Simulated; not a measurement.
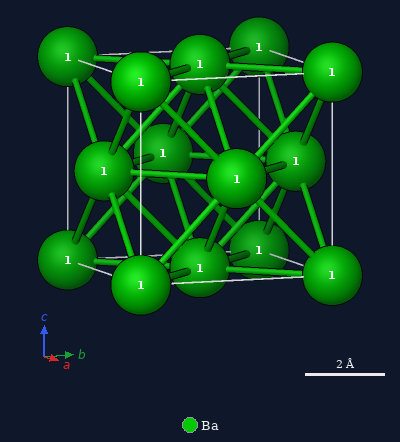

**Figure 1.** The structure (ball-and-stick view of the cell 4 times as large as that of the calculation, set on its symmetry axes, seen slightly off an axis; atoms are numbered from 1 in the order of the input).

Elastic-constant calculation of Ba

The run: elastic-constant calculation of Ba (Fm-3m, 1 atom in the cell). Method and program: DFT, PBEsol, PAW with the program's default frozen-core files, scalar-relativistic; elastic constants from stresses of strained cells, no spin polarisation.

The structure derives from a Materials Project entry. It belongs to a series of runs on one base structure; here: under 7 GPa. Figures and captions count atoms from 1; the log counts them from 0 in places.

Output:
```
Engine: dft, x86_64-unknown-linux-gnu
Pseudopotentials: kind: paw
Pseudopotential: Ba, paw, valence charge 10, recommended cutoff 420 eV (normal), Ba.paw
Functional definition: PBEsol
  exchange = pbesol_x
  correlation = pbesol_c
Crystal: 1 atoms, lattice volume = 35.810 Å³
Basis set: ecut = 420 eV, 725 PW (Γ), exchange–correlation on 50×50×50 points (8 copies of the dense FFT grid, shifted against one another)
Bands: 9, of which v1, the nominal top of the filled ones, is band 5 counted from 1 (4 counted from 0)
Symmetry: 48 space group operations
Space group: Fm-3m (ITA 225), of the structure as read, at distance tolerance 3.3e-5 Å
k-points: 145 of 4096
Non-local potential: Ba, projectors of the file, l = 0: 3, l = 1: 2, l = 2: 2, l = 3: 2
PAW form: soft (Blöchl's): semilocal exchange-correlation on the pseudo side does not see the compensation charge
PAW frozen core: Ba, regenerated for the run's functional, and the local potential with it (the file was generated under x = pbe(κ = 0.804, μ = 0.2195149727645171), c = pbe(β = 0.06672455060314922))
PAW one-centre angular grid: Ba, 194 points (default); XC on 64 Gauss nodes
Initial density: superposition of atomic densities (neutral atoms: chi_scale 0, normalization atom), corrected by the library's trained network
Initial wavefunctions: pseudopotential atomic-orbital guess
Functional: x = pbesol(κ = 0.804, μ = 0.12345679012345678), c = pbesol(β = 0.046)
SCF iter   1: F=—  HF=-5862.223678 eV  |F-HF|=—  |Δ(HF+E_count)|=         —  Δρ=1.76e-3  dr2=8.03e-4  ethr=1.77e-3  ⟨swp⟩=7.9  Hψ=12781  notcnv=0
preconditioner: auto → none  [metal: Δε(μ)=0.020 eV  Ē_g=13.160 eV  σ=0.050 eV  W_gap=0.10  n_scr=8 (ndim 8)  ℏωp=17.6 eV  f_vac=0.000  D(μ)=1.34/eV (n_scr^D=14)  sad-step TF]
SCF iter   2: F=—  HF=-5862.223697 eV  |F-HF|=—  |Δ(HF+E_count)|=   1.88e-5  Δρ=9.24e-4  dr2=1.67e-4  ethr=8.03e-6  ⟨swp⟩=2.2  Hψ=3322  notcnv=0
SCF iter   3: F=—  HF=-5862.223775 eV  |F-HF|=—  |Δ(HF+E_count)|=   7.85e-5  Δρ=3.71e-4  dr2=2.37e-5  ethr=1.67e-6  ⟨swp⟩=1.1  Hψ=1324  notcnv=0
SCF iter   4: F=—  HF=-5862.223794 eV  |F-HF|=—  |Δ(HF+E_count)|=   1.91e-5  Δρ=4.22e-5  dr2=1.03e-6  ethr=2.37e-7  ⟨swp⟩=2.0  Hψ=1539  notcnv=0
SCF iter   5: F=—  HF=-5862.223794 eV  |F-HF|=—  |Δ(HF+E_count)|=   3.84e-7  Δρ=1.38e-5  dr2=1.13e-7  ethr=1.03e-8  ⟨swp⟩=2.1  Hψ=2030  notcnv=0
SCF iter   6: F=—  HF=-5862.223794 eV  |F-HF|=—  |Δ(HF+E_count)|=   4.82e-8  Δρ=1.88e-6  dr2=2.05e-9  ethr=1.13e-9  ⟨swp⟩=2.7  Hψ=2161  notcnv=0
SCF iter   7: F=—  HF=-5862.223794 eV  |F-HF|=—  |Δ(HF+E_count)|=  7.83e-10  Δρ=4.68e-7  dr2=1.29e-10  ethr=2.05e-11  ⟨swp⟩=2.0  Hψ=2045  notcnv=0
SCF iter   8: F=—  HF=-5862.223794 eV  |F-HF|=—  |Δ(HF+E_count)|=  5.18e-11  Δρ=7.54e-8  dr2=3.30e-12  ethr=1.29e-12  ⟨swp⟩=2.8  Hψ=2174  notcnv=0
SCF iter   9: F=-5862.223794 eV  HF=-5862.223794 eV  |F-HF|=1.82e-12  |Δ(HF+E_count)|=  3.64e-12  Δρ=1.30e-8  dr2=9.87e-14  ethr=1.00e-12  ⟨swp⟩=3.2  Hψ=5624  notcnv=0
SCF 1 converged in 9 iterations: F = -5862.223794 eV  dr2 = 9.87e-14
  greatest PAW one-centre occupation: 0.959 electrons in one spin orbital (limit 2), on the Ba atom at site 0 (counted from 0), in its partial waves of l = 0
Crystal: 1 atoms, lattice volume = 35.631 Å³
Symmetry: 16 space group operations
k-points: 349 of 4096
Initial density: handed on by an earlier stage of this run
Initial wavefunctions: those handed on with the density
iter 1 solved again at ethr=3.93e-7 eV; its pass at ethr=3.10e-3 eV (dr2=3.93e-5 eV) is discarded
SCF iter   1: F=—  HF=-5862.215898 eV  |F-HF|=—  |Δ(HF+E_count)|=         —  Δρ=2.64e-4  dr2=3.40e-5  ethr=3.93e-7  ⟨swp⟩=2.0  Hψ=33815  notcnv=0
preconditioner: auto → none  [metal: Δε(μ)=0.004 eV  Ē_g=13.165 eV  σ=0.050 eV  W_gap=0.02  n_scr=8 (ndim 8)  ℏωp=17.6 eV  f_vac=0.000  D(μ)=1.33/eV (n_scr^D=14)]
SCF iter   2: F=—  HF=-5862.215884 eV  |F-HF|=—  |Δ(HF+E_count)|=   1.35e-5  Δρ=7.16e-5  dr2=1.91e-6  ethr=3.40e-7  ⟨swp⟩=2.5  Hψ=4988  notcnv=0
SCF iter   3: F=—  HF=-5862.215884 eV  |F-HF|=—  |Δ(HF+E_count)|=   5.58e-7  Δρ=1.72e-5  dr2=6.57e-8  ethr=1.91e-8  ⟨swp⟩=2.4  Hψ=4881  notcnv=0
SCF iter   4: F=—  HF=-5862.215884 eV  |F-HF|=—  |Δ(HF+E_count)|=   1.67e-7  Δρ=9.16e-7  dr2=1.49e-10  ethr=6.57e-10  ⟨swp⟩=2.0  Hψ=4895  notcnv=0
SCF iter   5: F=—  HF=-5862.215884 eV  |F-HF|=—  |Δ(HF+E_count)|=  1.17e-10  Δρ=1.32e-7  dr2=3.83e-12  ethr=1.49e-12  ⟨swp⟩=2.6  Hψ=5023  notcnv=0
SCF iter   6: F=-5862.215884 eV  HF=-5862.215884 eV  |F-HF|=1.82e-12  |Δ(HF+E_count)|=  3.64e-12  Δρ=8.44e-9  dr2=1.07e-14  ethr=1.00e-12  ⟨swp⟩=5.0  Hψ=11523  notcnv=0
SCF 2 converged in 6 iterations: F = -5862.215884 eV  dr2 = 1.07e-14
Crystal: 1 atoms, lattice volume = 35.989 Å³
iter 1 solved again at ethr=3.24e-10 eV; its pass at ethr=3.10e-3 eV (dr2=3.24e-8 eV) is discarded
SCF iter   1: F=—  HF=-5862.231537 eV  |F-HF|=—  |Δ(HF+E_count)|=         —  Δρ=8.54e-6  dr2=3.21e-8  ethr=3.24e-10  ⟨swp⟩=2.1  Hψ=33426  notcnv=0
preconditioner: auto → none  [metal: Δε(μ)=0.010 eV  Ē_g=13.159 eV  σ=0.050 eV  W_gap=0.05  n_scr=8 (ndim 8)  ℏωp=17.5 eV  f_vac=0.000  D(μ)=1.36/eV (n_scr^D=14)]
SCF iter   2: F=—  HF=-5862.231537 eV  |F-HF|=—  |Δ(HF+E_count)|=   1.87e-7  Δρ=3.64e-6  dr2=5.46e-9  ethr=3.21e-10  ⟨swp⟩=1.0  Hψ=3141  notcnv=0
SCF iter   3: F=—  HF=-5862.231537 eV  |F-HF|=—  |Δ(HF+E_count)|=  8.28e-10  Δρ=3.61e-7  dr2=3.46e-11  ethr=5.46e-11  ⟨swp⟩=1.0  Hψ=3141  notcnv=0
SCF iter   4: F=—  HF=-5862.231537 eV  |F-HF|=—  |Δ(HF+E_count)|=    0.00e0  Δρ=1.00e-7  dr2=1.60e-12  ethr=3.46e-13 (applied; sched 1.00e-12)  ⟨swp⟩=2.3  Hψ=4873  notcnv=0
SCF iter   5: F=-5862.231537 eV  HF=-5862.231537 eV  |F-HF|=0.00e0  |Δ(HF+E_count)|=  1.82e-12  Δρ=6.38e-9  dr2=1.41e-14  ethr=1.00e-12  ⟨swp⟩=4.9  Hψ=10846  notcnv=0
SCF 3 converged in 5 iterations: F = -5862.231537 eV  dr2 = 1.41e-14
Symmetry: 8 space group operations
k-points: 621 of 4096
iter 1 solved again at ethr=2.06e-8 eV; its pass at ethr=3.10e-3 eV (dr2=2.06e-6 eV) is discarded
SCF iter   1: F=—  HF=-5862.223724 eV  |F-HF|=—  |Δ(HF+E_count)|=         —  Δρ=7.65e-5  dr2=2.39e-6  ethr=2.06e-8  ⟨swp⟩=3.1  Hψ=62391  notcnv=0
preconditioner: auto → none  [metal: Δε(μ)=0.007 eV  Ē_g=13.167 eV  σ=0.050 eV  W_gap=0.03  n_scr=8 (ndim 8)  ℏωp=17.6 eV  f_vac=0.000  D(μ)=1.34/eV (n_scr^D=14)]
SCF iter   2: F=—  HF=-5862.223724 eV  |F-HF|=—  |Δ(HF+E_count)|=   7.19e-8  Δρ=3.63e-5  dr2=3.21e-7  ethr=2.06e-8  ⟨swp⟩=1.1  Hψ=5903  notcnv=0
SCF iter   3: F=—  HF=-5862.223724 eV  |F-HF|=—  |Δ(HF+E_count)|=   1.80e-8  Δρ=7.52e-6  dr2=9.94e-9  ethr=3.21e-9  ⟨swp⟩=1.4  Hψ=6598  notcnv=0
SCF iter   4: F=—  HF=-5862.223724 eV  |F-HF|=—  |Δ(HF+E_count)|=   7.11e-9  Δρ=2.87e-7  dr2=1.33e-11  ethr=9.94e-11  ⟨swp⟩=2.1  Hψ=7655  notcnv=0
SCF iter   5: F=—  HF=-5862.223724 eV  |F-HF|=—  |Δ(HF+E_count)|=  1.18e-11  Δρ=2.50e-8  dr2=1.57e-13  ethr=1.33e-13 (applied; sched 1.00e-12)  ⟨swp⟩=2.3  Hψ=8850  notcnv=0
SCF iter   6: F=-5862.223724 eV  HF=-5862.223724 eV  |F-HF|=2.73e-12  |Δ(HF+E_count)|=  1.82e-12  Δρ=3.35e-9  dr2=3.34e-15  ethr=1.00e-12  ⟨swp⟩=4.5  Hψ=18012  notcnv=0
SCF 4 converged in 6 iterations: F = -5862.223724 eV  dr2 = 3.34e-15
iter 1 solved again at ethr=2.62e-11 eV; its pass at ethr=3.10e-3 eV (dr2=2.62e-9 eV) is discarded
SCF iter   1: F=—  HF=-5862.223724 eV  |F-HF|=—  |Δ(HF+E_count)|=         —  Δρ=2.70e-6  dr2=2.62e-9  ethr=2.62e-11  ⟨swp⟩=2.9  Hψ=60115  notcnv=0
preconditioner: auto → none  [metal: Δε(μ)=0.006 eV  Ē_g=13.167 eV  σ=0.050 eV  W_gap=0.03  n_scr=8 (ndim 8)  ℏωp=17.6 eV  f_vac=0.000  D(μ)=1.34/eV (n_scr^D=14)]
SCF iter   2: F=—  HF=-5862.223724 eV  |F-HF|=—  |Δ(HF+E_count)|=   1.60e-7  Δρ=1.24e-6  dr2=4.95e-10  ethr=2.62e-11  ⟨swp⟩=1.0  Hψ=5589  notcnv=0
SCF iter   3: F=—  HF=-5862.223724 eV  |F-HF|=—  |Δ(HF+E_count)|=  7.46e-11  Δρ=9.77e-8  dr2=2.77e-12  ethr=4.95e-12  ⟨swp⟩=1.0  Hψ=5589  notcnv=0
SCF iter   4: F=-5862.223724 eV  HF=-5862.223724 eV  |F-HF|=9.09e-13  |Δ(HF+E_count)|=  9.09e-13  Δρ=2.46e-8  dr2=8.18e-14  ethr=1.00e-12  ⟨swp⟩=5.4  Hψ=20864  notcnv=0
SCF 5 converged in 4 iterations: F = -5862.223724 eV  dr2 = 8.18e-14
SCF converged after 9 iterations
Free energy (F): -5862.223794 eV
Harris-Foulkes:  -5862.223794 eV  (|F-HF|=1.82e-12)
Internal energy: -5862.212393 eV  (E = F + TS)
E sigma→0 (E₀):  -5862.218094 eV
Entropy (-TS):   -0.011400 eV (-11.400 meV/atom)
Fermi energy:    11.220641 eV
--- Per-component energies (eV) ---
  E_band       = -24.682354
  E_kinetic    = 171.842358
  E_local      = -226.602781  (includes V_loc(G=0)·N_el)
  E_nonlocal   = 59.636164
  E_hartree    = 72.460208
  E_xc         = -167.844549
  E_vxc        = -137.157695  (∫ρ·V_xc dr)
  E_paw        = -5140.954653  (= ΣΔE_a)
  E_vpaw       = -37.320809  (= ΣTr[D̂ρ^β])
  E_aug_tail   = -0.000002  (compensation charges beyond the density's cutoff)
  E_ewald      = -630.900572
  E_core_change = 0.151433  (= ΣΔE_core)
  E_smearing   = -0.011400  (= −TS)
  E_closure    = 0.000000  (closes the sum)
  Σ components = -5862.223794   (vs F -5862.223794, Δ=0.00e0)
--- Forces (eV/Å), atoms counted from 1 ---
  atom   1  Ba     0.00000000     0.00000000     0.00000000
  max |Σ_I F_I| component: 1.31e-31 eV/Å
--- Stress (GPa, compression-positive) ---
        7.003177       0.000000      -0.000000
       -0.000000       7.003177      -0.000000
        0.000000       0.000000       7.003177
  P = ⅓ Tr σ = 7.0032 GPa (70.032 kbar)
--- Band table (eV; the first three rows and the last of 145) ---
  k-point 0: bands = ["-17.0922", "-1.0845", "-1.0845", "-1.0845", "8.8353", "13.5827", "13.5827", "13.5827", "15.7793"]
  k-point 1: bands = ["-17.0784", "-1.1939", "-1.0960", "-1.0960", "8.9861", "13.3684", "13.6393", "13.6393", "16.0661"]
  k-point 2: bands = ["-17.0388", "-1.4916", "-1.1286", "-1.1286", "9.3856", "12.9824", "13.7782", "13.7782", "15.9253"]
  k-point 144: bands = ["-16.5771", "-2.6254", "-2.6254", "-1.9945", "10.9821", "12.7173", "12.7173", "14.4253", "17.9979"]
--- Elastic constants: 2 strain directions × 2 members + reference (group order 48) ---
  dense FFT box of the reference and of every strained cell: 25×25×25
  strains applied: 11, 23; error gains: componentwise 1.00 (the most a stress slope's error grows in a printed constant), spectral 1.73 (1 for all six strains in a standard setting)
  C = ∂σ_k/∂η_j (tension-positive GPa; Voigt order 11 22 33 23 13 12):
        29.751     19.324     19.324      0.000     -0.000     -0.000
        19.324     29.751     19.324     -0.000      0.000      0.000
        19.324     19.324     29.751     -0.000      0.000      0.000
        -0.000      0.000      0.000     21.479      0.000     -0.000
        -0.000      0.000      0.000     -0.000     21.479      0.000
         0.000     -0.000      0.000     -0.000     -0.000     21.479
  reference stress σ⁰ (GPa):     -7.003     -7.003     -7.003      0.000      0.000      0.000
  C* (energy form; C + prestress term) asymmetry max|C*_kj − C*_jk| = 5.329e-15 GPa — a small one proves nothing (zero by symmetry where the batch's group is 432, −43m or m−3m); a large one is finite-difference/SCF noise where every solve meets its electron count
  moduli (Voigt/Reuss/Hill, GPa): K = 22.80/22.80/22.80   G = 14.97/9.56/12.26   E = 31.20   ν = 0.272
  mechanically stable: yes (min eigenvalue of sym C = 10.43 GPa)
  strain η (Voigt 11):  stress-route row diagonal C_11 = 29.75 GPa, energy-path curvature d²(F+E_count+ΔE)/dδ²/Ω₀ = 29.75 GPa
         δ    σ_11 (GPa)             F (eV)   n_scf  n_hpsi   n_pw
    -5.000e-3      -7.1529       -5862.2158840       6   71739    725   relax 0 steps, max|allowed force component| 0.00e0 eV/Å
     5.000e-3      -6.8554       -5862.2315373       5   62053    725   relax 0 steps, max|allowed force component| 0.00e0 eV/Å
  strain η (Voigt 23):  stress-route row diagonal C_44 = 21.48 GPa, energy-path curvature d²(F+E_count+ΔE)/dδ²/Ω₀ = 24.97 GPa
         δ    σ_23 (GPa)             F (eV)   n_scf  n_hpsi   n_pw
    -5.000e-3      -0.1074       -5862.2237240       6  121193    725   relax 0 steps, max|allowed force component| 0.00e0 eV/Å
     5.000e-3       0.1074       -5862.2237240       4  103965    725   relax 0 steps, max|allowed force component| 0.00e0 eV/Å
```

File elastic.tsv:
```
# convention: tension-positive GPa; Voigt order 11 22 33 23 13 12; engineering shear strains; stresses and constants hold the Pulay correction, whose part of sigma0, of c and of each member's stress the lines and columns named pulay_correction_..._gpa give (of
# sigma0_gpa = -7.0031771001e0 -7.0031771001e0 -7.0031771001e0 9.2644447322e-17 1.8528889464e-16 3.2425556563e-16
# pulay_correction_sigma0_gpa = -1.7625915417e-3 -1.7625915417e-3 -1.7625915417e-3 3.5341051987e-22 -1.7670525994e-22 2.2971683792e-21
# c_energy_asymmetry_gpa = 5.3290705182e-15
# group_order = 48
# error_gain_componentwise = 1.0000000000e0	error_gain_spectral = 1.7320508076e0
# k_voigt_gpa = 2.2799703575e1	k_reuss_gpa = 2.2799703575e1	k_hill_gpa = 2.2799703575e1
# g_voigt_gpa = 1.4972982485e1	g_reuss_gpa = 9.5551274346e0	g_hill_gpa = 1.2264054960e1
# youngs_gpa = 3.1198271702e1	poisson = 2.7193949328e-1
# min_eigenvalue_gpa = 1.0427274967e1	stable = true
# k	c_k1_gpa	c_k2_gpa	c_k3_gpa	c_k4_gpa	c_k5_gpa	c_k6_gpa	c_energy_k1_gpa	c_energy_k2_gpa	c_energy_k3_gpa	c_energy_k4_gpa	c_energy_k5_gpa	c_energy_k6_gpa	pulay_correction_c_k1_gpa	pulay_correction_c_k2_gpa	pulay_correction_c_k3_gpa	pulay_correction_c_k4_gpa	pu
```

This output came from the following input.

Input:
```yaml
crystal:
  lattice:
    - [0.0, 2.61611700034, 2.61611700034]
    - [2.61611700034, 0.0, 2.61611700034]
    - [2.61611700034, 2.61611700034, 0.0]
  atoms:
    - { symbol: Ba, position: [0.0, 0.0, 0.0] }
kpoints:
  mp_grid: { grid: [16, 16, 16] }
scf:
  occupations: { method: fermi_dirac, width: 0.05 }
hamiltonian:
  xc: pbesol
  pseudopotentials: { kind: paw }
elastic:
  mode: relaxed_ion
  stencil: two_point
  amplitude: 0.005
```

Launched with:
```bash
dft run input.yaml --threads 1 --pin off --max-ram 3072MiB --backend cpu --events-out ev --progress --plain --runs-dir out
```

Key numbers:

```csv
quantity,value
outcome,converged
space group (tolerance 0.01 Å),Fm-3m (225)
electrons treated,10
free energy,−5862.2238 eV
Fermi energy,11.221 eV
pressure,7.00 GPa
largest force (length of the vector),under 0.001 eV/Å
hardware,"1 thread of Intel Xeon (Granite Rapids), 64 GiB of memory available, shared host"
wall time,24 s
peak memory,0.56 GiB
```

Notes:

The cell is under a pressure of 7.0 GPa at this level, so it is not at its equilibrium volume.
